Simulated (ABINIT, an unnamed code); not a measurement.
# Rhodium (Fm-3m): electron-phonon coupling, part 3 of 6

Aim: phonons of metallic Rhodium (Fm-3m) and how strongly they couple to the electrons.

ABINIT 10.8.3; DFT PBE, scalar-relativistic, plane waves, PseudoDojo norm-conserving pseudopotentials.

So far. Step 3 (Relaxing the cell and atoms): The volume changes by +3.0 % in this run and stands +3.0 % from the first cell. Step 4 (Ground state): The cell stands at -1.2 GPa: the relaxation ran with a smoothed and higher cutoff, and the difference is a stress of the finite basis. The relaxed cell has a = 3.833 Å (conventional setting).

The database entry behind the starting cell differs from later determinations by our own check (an axis about 0.2 % short against later determinations), so it need not match the best structure at ambient conditions.

### 7. Dispersion

anaddb transforms the dynamical matrices to force constants and back along the path; points of the mesh come back as solved, but for the sum rule and, in polar crystals, the LO-TO term at Γ; the rest is interpolation.

anaddb.abi

```
ddb_filepath "all_DDB"
output_file "anaddb.abo"
outdata_prefix "anaddb"
ifcflag 1
ngqpt 6 6 6
nqshft 1
q1shft 0.0 0.0 0.0
asr 1
chneut 0
dipdip 0
dipquad 0
quadquad 0
enunit 0
eivec 0
nph1l 62
qph1l 
    0.0 0.0 0.0 1.0
    0.05 0.0 0.05 1.0
    0.1 0.0 0.1 1.0
    0.15 0.0 0.15 1.0
    0.2 0.0 0.2 1.0
    0.25 0.0 0.25 1.0
    0.3 0.0 0.3 1.0
    0.35 0.0 0.35 1.0
    0.4 0.0 0.4 1.0
    0.45 0.0 0.45 1.0
    0.5 0.0 0.5 1.0
    0.5125 0.025 0.5125 1.0
    0.525 0.05 0.525 1.0
    0.5375 0.075 0.5375 1.0
    0.55 0.1 0.55 1.0
    0.5625 0.125 0.5625 1.0
    0.575 0.15 0.575 1.0
    0.5875 0.175 0.5875 1.0
    0.6 0.2 0.6 1.0
    0.6125 0.225 0.6125 1.0
    0.625 0.25 0.625 1.0
    0.375 0.375 0.75 1.0
    0.3375 0.3375 0.675 1.0
    0.3 0.3 0.6 1.0
    0.2625 0.2625 0.525 1.0
    0.225 0.225 0.45 1.0
    0.1875 0.1875 0.375 1.0
    0.15 0.15 0.3 1.0
    0.1125 0.1125 0.225 1.0
    0.075 0.075 0.15 1.0
    0.0375 0.0375 0.075 1.0
    0.0 0.0 0.0 1.0
    0.05 0.05 0.05 1.0
    0.1 0.1 0.1 1.0
    0.15 0.15 0.15 1.0
    0.2 0.2 0.2 1.0
    0.25 0.25 0.25 1.0
    0.3 0.3 0.3 1.0
    0.35 0.35 0.35 1.0
    0.4 0.4 0.4 1.0
    0.45 0.45 0.45 1.0
    0.5 0.5 0.5 1.0
    0.5 0.475 0.525 1.0
    0.5 0.45 0.55 1.0
    0.5 0.425 0.575 1.0
    0.5 0.4 0.6 1.0
    0.5 0.375 0.625 1.0
    0.5 0.35 0.65 1.0
    0.5 0.325 0.675 1.0
    0.5 0.3 0.7 1.0
    0.5 0.275 0.725 1.0
    0.5 0.25 0.75 1.0
    0.5 0.225 0.725 1.0
    0.5 0.2 0.7 1.0
    0.5 0.175 0.675 1.0
    0.5 0.15 0.65 1.0
    0.5 0.125 0.625 1.0
    0.5 0.1 0.6 1.0
    0.5 0.075 0.575 1.0
    0.5 0.05 0.55 1.0
    0.5 0.025 0.525 1.0
    0.5 0.0 0.5 1.0
```

mrgddb.in

```
all_DDB
merged
16
dfpt_gammao_DDB
dfpt_qo_DS1_DDB
dfpt_qo_DS2_DDB
dfpt_qo_DS3_DDB
dfpt_qo_DS4_DDB
dfpt_qo_DS5_DDB
dfpt_qo_DS6_DDB
dfpt_qo_DS7_DDB
dfpt_qo_DS8_DDB
dfpt_qo_DS9_DDB
dfpt_qo_DS10_DDB
dfpt_qo_DS11_DDB
dfpt_qo_DS12_DDB
dfpt_qo_DS13_DDB
dfpt_qo_DS14_DDB
dfpt_qo_DS15_DDB
```

Command:

```bash
> mrgddb < mrgddb.in > mrgddb.log
> OMP_NUM_THREADS=1 anaddb anaddb.abi > anaddb.log
```

Numbers of over 12 decimals in the logs are rounded to 6 here.

anaddb.abo, the main output file:

```text
[banners, grids, parts of the stress and lines that vanish by symmetry left out]
-outvars_anaddb: echo values of input variables ----------------------

 Flags :
[...]
Phonon wavevector (reduced coordinates) :  0.00000  0.00000  0.00000
 Phonon energies in Hartree :
[...]
Phonon frequencies in cm-1    :
-  0.000000E+00  0.000000E+00  0.000000E+00
[...]
Phonon wavevector (reduced coordinates) :  0.05000  0.00000  0.05000
 Phonon energies in Hartree :
[...]
Phonon frequencies in cm-1    :
-  3.309616E+01  3.309616E+01  5.167710E+01
[...]
Phonon wavevector (reduced coordinates) :  0.10000  0.00000  0.10000
 Phonon energies in Hartree :
[...]
Phonon frequencies in cm-1    :
-  6.402412E+01  6.402412E+01  9.989301E+01
[...]
Phonon wavevector (reduced coordinates) :  0.15000  0.00000  0.15000
 Phonon energies in Hartree :
[...]
Phonon frequencies in cm-1    :
-  9.088147E+01  9.088147E+01  1.414636E+02
[...]
Phonon wavevector (reduced coordinates) :  0.20000  0.00000  0.20000
 Phonon energies in Hartree :
[...]
Phonon frequencies in cm-1    :
-  1.128490E+02  1.128490E+02  1.741760E+02
  Phonon wavevector (reduced coordinates) :  0.25000  0.00000  0.25000
 Phonon energies in Hartree :
[...]
Phonon frequencies in cm-1    :
-  1.306316E+02  1.306316E+02  1.973902E+02
  Phonon wavevector (reduced coordinates) :  0.30000  0.00000  0.30000
 Phonon energies in Hartree :
[...]
Phonon frequencies in cm-1    :
-  1.455869E+02  1.455869E+02  2.119529E+02
  Phonon wavevector (reduced coordinates) :  0.35000  0.00000  0.35000
 Phonon energies in Hartree :
[...]
Phonon frequencies in cm-1    :
-  1.584132E+02  1.584132E+02  2.196926E+02
  Phonon wavevector (reduced coordinates) :  0.40000  0.00000  0.40000
 Phonon energies in Hartree :
[...]
Phonon frequencies in cm-1    :
-  1.687677E+02  1.687677E+02  2.229302E+02
  Phonon wavevector (reduced coordinates) :  0.45000  0.00000  0.45000
 Phonon energies in Hartree :
[...]
Phonon frequencies in cm-1    :
-  1.756804E+02  1.756804E+02  2.238885E+02
  Phonon wavevector (reduced coordinates) :  0.50000  0.00000  0.50000
 Phonon energies in Hartree :
[...]
Phonon frequencies in cm-1    :
-  1.781332E+02  1.781332E+02  2.240466E+02
  Phonon wavevector (reduced coordinates) :  0.51250  0.02500  0.51250
 Phonon energies in Hartree :
[...]
Phonon frequencies in cm-1    :
-  1.777236E+02  1.785333E+02  2.236440E+02
  Phonon wavevector (reduced coordinates) :  0.52500  0.05000  0.52500
 Phonon energies in Hartree :
[...]
Phonon frequencies in cm-1    :
-  1.765194E+02  1.796445E+02  2.224552E+02
  Phonon wavevector (reduced coordinates) :  0.53750  0.07500  0.53750
 Phonon energies in Hartree :
[...]
Phonon frequencies in cm-1    :
-  1.745915E+02  1.812233E+02  2.205353E+02
[...]
Phonon wavevector (reduced coordinates) :  0.50000  0.17500  0.67500
 Phonon energies in Hartree :
[...]
Phonon frequencies in cm-1    :
-  1.733355E+02  1.898707E+02  2.023701E+02
  Phonon wavevector (reduced coordinates) :  0.50000  0.15000  0.65000
 Phonon energies in Hartree :
[...]
Phonon frequencies in cm-1    :
-  1.734630E+02  1.874674E+02  2.056086E+02
  Phonon wavevector (reduced coordinates) :  0.50000  0.12500  0.62500
 Phonon energies in Hartree :
[...]
Phonon frequencies in cm-1    :
-  1.739500E+02  1.850194E+02  2.094275E+02
  Phonon wavevector (reduced coordinates) :  0.50000  0.10000  0.60000
 Phonon energies in Hartree :
[...]
Phonon frequencies in cm-1    :
-  1.748116E+02  1.827269E+02  2.135661E+02
  Phonon wavevector (reduced coordinates) :  0.50000  0.07500  0.57500
 Phonon energies in Hartree :
[...]
Phonon frequencies in cm-1    :
-  1.759174E+02  1.807819E+02  2.175907E+02
  Phonon wavevector (reduced coordinates) :  0.50000  0.05000  0.55000
 Phonon energies in Hartree :
[...]
Phonon frequencies in cm-1    :
-  1.770199E+02  1.793249E+02  2.209814E+02
  Phonon wavevector (reduced coordinates) :  0.50000  0.02500  0.52500
 Phonon energies in Hartree :
[...]
Phonon frequencies in cm-1    :
-  1.778336E+02  1.784325E+02  2.232490E+02
  Phonon wavevector (reduced coordinates) :  0.50000  0.00000  0.50000
 Phonon energies in Hartree :
[...]
Phonon frequencies in cm-1    :
-  1.781332E+02  1.781332E+02  2.240466E+02
-
```

This step gave:

```yaml
lowest_frequency_on_the_path: 0 cm⁻¹
```

Anaddb. Phonon branches along the path, in cm⁻¹:

```csv
point,branch 1,branch 2,branch 3
Γ,0,0,0
X,178,178,224
U,152,184,196
jump to K,152,184,196
Γ,0,0,0
L,134,134,233
W,174,196,196
X,178,178,224
```

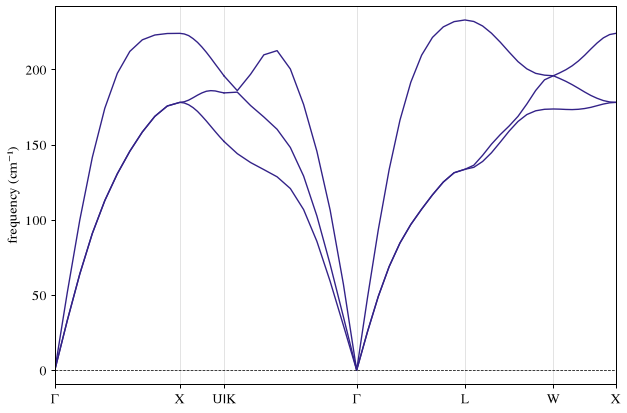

Phonon branches along the path.

All branches are real along the path.

### 8. Sums over the zone

Sums over the zone need many more wavevectors than were solved, so the interpolation is sampled on a dense mesh.

anaddb.abi

```
ddb_filepath "all_DDB"
output_file "anaddb.abo"
outdata_prefix "anaddb"
ifcflag 1
ngqpt 6 6 6
nqshft 1
q1shft 0.0 0.0 0.0
asr 1
chneut 0
dipdip 0
dipquad 0
quadquad 0
prtdos 2
ng2qpt 20 20 20
dosdeltae 4.5563e-06
ntemper 11
temperinc 100.0
tempermin 0.0
```

Command:

```bash
> OMP_NUM_THREADS=1 anaddb anaddb.abi > anaddb.log
```

anaddb.abo, the main output file:

```text
-outvars_anaddb: echo values of input variables ----------------------

 Flags :
     ifcflag         1
 Miscellaneous information :
         asr         1
      chneut         0
 Interatomic Force Constants Inputs :
      dipdip         0
     dipquad         0
    quadquad         0
      ifcana         0
      ifcout         0
 Description of grid 1 :
        brav         1
       ngqpt         6         6         6
      nqshft         1
      q1shft
                     0.00000000E+00  0.00000000E+00  0.00000000E+00
 Phonon DOS information :
   dosdeltae  4.55630000E-06
    dossmear  4.55633525E-06
 Description of grid 2 (Fourier interp. or BZ sampling):
      ng2qpt        20        20        20
      ngrids         4
      q2shft         0.00000000E+00  0.00000000E+00  0.00000000E+00

================================================================================

 read the DDB information and perform some checks

  ==== Info on the Cryst% object ====
 Real(R)+Recip(G) space primitive vectors, cartesian coordinates (Bohr,Bohr^-1):
 R(1)=  0.0000000  3.6219852  3.6219852  G(1)= -0.1380458  0.1380458  0.1380458
 R(2)=  3.6219852  0.0000000  3.6219852  G(2)=  0.1380458 -0.1380458  0.1380458
 R(3)=  3.6219852  3.6219852  0.0000000  G(3)=  0.1380458  0.1380458 -0.1380458
 Unit cell volume ucvol=  9.5032035E+01 bohr^3
 Angles (23,13,12)=  6.00000000E+01  6.00000000E+01  6.00000000E+01 degrees
 Time-reversal symmetry is present
 Reduced atomic positions [iatom, xred, symbol]:
    1)    0.0000000  0.0000000  0.0000000  Rh

 DDB file with 16 blocks has been read.

================================================================================

 Calculation of the interatomic forces

       Homogeneous q point set in the B.Z.
 Grid q points  :      216
 greater than 80, so only write 20 of them
  1)   0.00000000E+00  0.00000000E+00  0.00000000E+00
  2)   1.66666667E-01  0.00000000E+00  0.00000000E+00
  3)   3.33333333E-01  0.00000000E+00  0.00000000E+00
  4)   5.00000000E-01  0.00000000E+00  0.00000000E+00
  5)  -3.33333333E-01  0.00000000E+00  0.00000000E+00
  6)  -1.66666667E-01  0.00000000E+00  0.00000000E+00
  7)   0.00000000E+00  1.66666667E-01  0.00000000E+00
  8)   1.66666667E-01  1.66666667E-01  0.00000000E+00
  9)   3.33333333E-01  1.66666667E-01  0.00000000E+00
 10)   5.00000000E-01  1.66666667E-01  0.00000000E+00
 11)  -3.33333333E-01  1.66666667E-01  0.00000000E+00
 12)  -1.66666667E-01  1.66666667E-01  0.00000000E+00
 13)   0.00000000E+00  3.33333333E-01  0.00000000E+00
 14)   1.66666667E-01  3.33333333E-01  0.00000000E+00
 15)   3.33333333E-01  3.33333333E-01  0.00000000E+00
 16)   5.00000000E-01  3.33333333E-01  0.00000000E+00
 17)  -3.33333333E-01  3.33333333E-01  0.00000000E+00
 18)  -1.66666667E-01  3.33333333E-01  0.00000000E+00
 19)   0.00000000E+00  5.00000000E-01  0.00000000E+00
 20)   1.66666667E-01  5.00000000E-01  0.00000000E+00

 The interatomic forces have been obtained

================================================================================

 Calculation of phonon density of states

 Average speed of sound partial sums:     0.1830583706E-02 (at units)
-                                   =           4.0048 [km/s]

 Debye frequency from partial sums:     0.1563567302E-02 (Ha)
-                                 =     0.1028777864E+02 (THz)
-Debye temperature from partial sums:     0.4937355037E+03 (K)

 Average speed of sound:     0.2123143629E-02 (at units)
-                      =           4.6448 [km/s]

 Debye frequency from DOS:     0.1813453242E-02 (Ha)
-                        =     0.1193194914E+02 (THz)
-Debye temperature from DOS:     0.5726432424E+03 (K)

-
```

This step gave:

| Property | Result |
| --- | --- |
| share of modes beyond 3i cm⁻¹ on the dense interpolated mesh | 0 |
| zero-point energy per atom | 31.38 meV |
| heat capacity at 300 K | 23.58 J/(mol atoms K) |
| vibrational entropy at 300 K | 31.56 J/(mol atoms K) |

The phonon density of states has structure finer than the step of the table below, so its rows give means over 20 cm⁻¹, whole bins alone (the curve runs from -30 to 263 cm⁻¹). Peaks (cm⁻¹: height): 173.0: 0.0503, 213.0: 0.0441.

Tetrahedra. The phonon density of states by wavenumber; means over each step:

| wavenumber (cm⁻¹) | phonon density of states (1/cm⁻¹/cell) |
| --- | --- |
| 0 | 1.3e-6 |
| 20 | 5.6e-5 |
| 40 | 3.6e-4 |
| 60 | 9.7e-4 |
| 80 | 0.00212 |
| 100 | 0.00453 |
| 120 | 0.0103 |
| 140 | 0.0242 |
| 160 | 0.0362 |
| 180 | 0.0261 |
| 200 | 0.0198 |
| 220 | 0.0249 |
| 240 | 2.9e-4 |

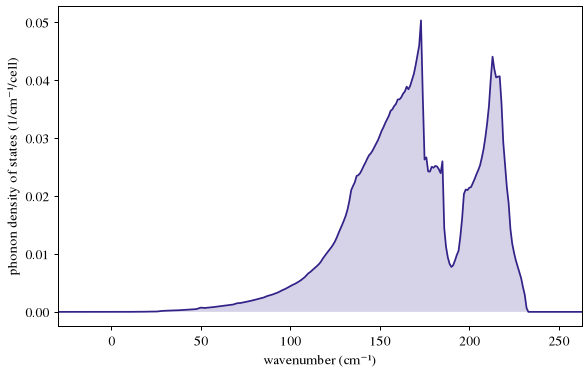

Phonon density of states against wavenumber.

Harmonic thermodynamic functions per atom, summed over the density of states scaled to three modes an atom; melting is ignored. Thermodynamic functions:

```
T (K)  F_vib (meV/atom)  S (J/mol-atom/K)  C_V (J/mol-atom/K)
    0             31.38                 0                   0
   50             31.19             1.685               5.324
  100             28.54             8.917                15.6
  200             11.96             22.28               22.01
  300            -16.22             31.56               23.58
  400            -52.65             38.44               24.16
  500            -95.39             43.86               24.44
  600            -143.2             48.33               24.59
  700            -195.3             52.13               24.68
  800            -251.1             55.43               24.75
  900            -310.1             58.35               24.79
 1000              -372             60.96               24.82
```

At 300 K the heat capacity has reached 95 % of the Dulong-Petit value.

### 9. Levels on a dense mesh

The coupling is a sum over pairs of states at the Fermi level and needs a much denser mesh than the density does.

nscf.abi

```
# bands on a dense mesh
iscf -2
getden_filepath "gso_DEN"
tolwfr 1.0d-16
nbdbuf 2
prtwf 1

# basis, mesh and filling
ecut 40.0
ngkpt 24 24 24
nshiftk 1
shiftk 0.0 0.0 0.0
istwfk *1
occopt 7
tsmear 0.01
nband 15
nstep 100
diemac 1000000.0
prtebands 0
prtgsr 0

# cell and atoms
acell 3*1.0 Angstrom
rprim 
    0.0 1.916672051 1.916672051
    1.916672051 0.0 1.916672051
    1.916672051 1.916672051 0.0
ntypat 1
znucl 45
natom 1
typat 1
xred 
    0.0 0.0 0.0
pp_dirpath "./pseudo"
pseudos "Rh.upf"
```

Command:

```bash
> OMP_NUM_THREADS=1 mpirun -n 16 abinit nscf.abi > nscf.log
```

nscf.abo, the main output file:

```text
[banners, grids, parts of the stress and lines that vanish by symmetry left out]
- input  file    -> nscf.abi
- output file    -> nscf.abo
- root for input  files -> nscfi
[...]
Symmetries : space group Fm -3 m (#225); Bravais cF (face-center cubic)
[...]
mpw =        1174          nfft =       27000          nkpt =         413
[...]
== DATASET  1 ==================================================================
[...]
cutoff_energies: {ecut:  40.0, pawecutdg:  -1.0, }
[...]
-outvars: echo values of variables after computation
            acell      1.8897261259E+00  1.8897261259E+00  1.8897261259E+00 Bohr
================================================================================
```

[end of part 3 of 6]

[Host names and launcher messages were left out of these logs when they were recorded.]

[Logs are printed without paths, hosts, clocks, repeated set-up lines and the standing remarks that a program may print on its own settings, such as how far it seeks lower states.]

[Hosts, paths, dates, database ids (printed as entryN), source tags and the programs' standing remarks are cut or masked in the printed files.]
